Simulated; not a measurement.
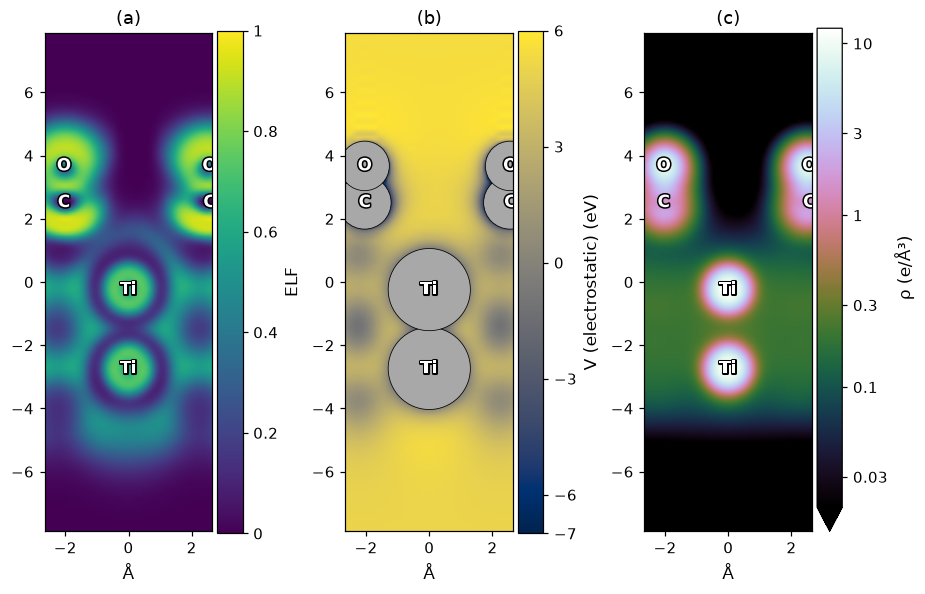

*Ti6CO (slab). (a) electron localisation function; (b) electrostatic potential (local pseudopotential plus Hartree) felt by an electron; (c) valence electron density on the (11̄0) plane of the calculation cell, a cut from vacuum to vacuum. Grey discs cover the atomic cores in the potential map.*

A point of a scan over the structure, not its minimum; not relaxed (largest force 1.3 eV/Å); computed without spin polarisation; PAW files of the earlier set (soft_1).

Method: DFT PBE, scalar-relativistic, plane waves, PAW.

Core electrons are frozen (PAW), and the valence fields are smoothed inside the atomic spheres.

```
Ti C O
1.0
     4.60374    0.00000    0.00000
    -2.30187    3.98696    0.00000
     0.00000    0.00000   21.14682
Ti C O
6 1 1
Direct
  0.66667 0.33333 0.18915
  0.33333 0.66667 0.23359
  0.00000 0.00000 0.27803
  0.66667 0.33333 0.31707
  0.33333 0.66667 0.35155
  0.00000 0.00000 0.40180
  0.88889 0.22222 0.48167
  0.88889 0.22222 0.53656
```

**Interpret the plot.**

- The section cuts through Ti, C and O sites.
- C–O (1.16 Å): ρ is about 3.8 e/Å³ halfway; the ELF peaks at about 0.85 between the atoms.
- Ti–Ti (2.49 Å): ρ at the midpoint is about 0.3 e/Å³; the ELF is about 0.15 at the midpoint; no shared electron pair shows on this line.
- The density dies away to nearly zero in the vacuum.
- The ELF also peaks beside O, away from the bonds: lone-pair regions.
- The features right at Ti lie inside the PAW spheres, where the map follows smoothed inner orbitals and isn't to be read closely.

**Metal or insulator at this level of theory?**

It is metallic or semimetallic at this level of theory: no gap opens.

Timing: the PBE relaxation behind this (8 atoms in its input) took 47 s of wall time on one thread of AMD EPYC 9R45 (Zen 5), with a peak memory of 0.73 GiB. Command: `dft run input.yaml --threads 1 --pin off --max-ram 3072MiB --backend cpu --events-out ev --progress --plain --runs-dir out`. The host was shared with other jobs. The program was a development build.
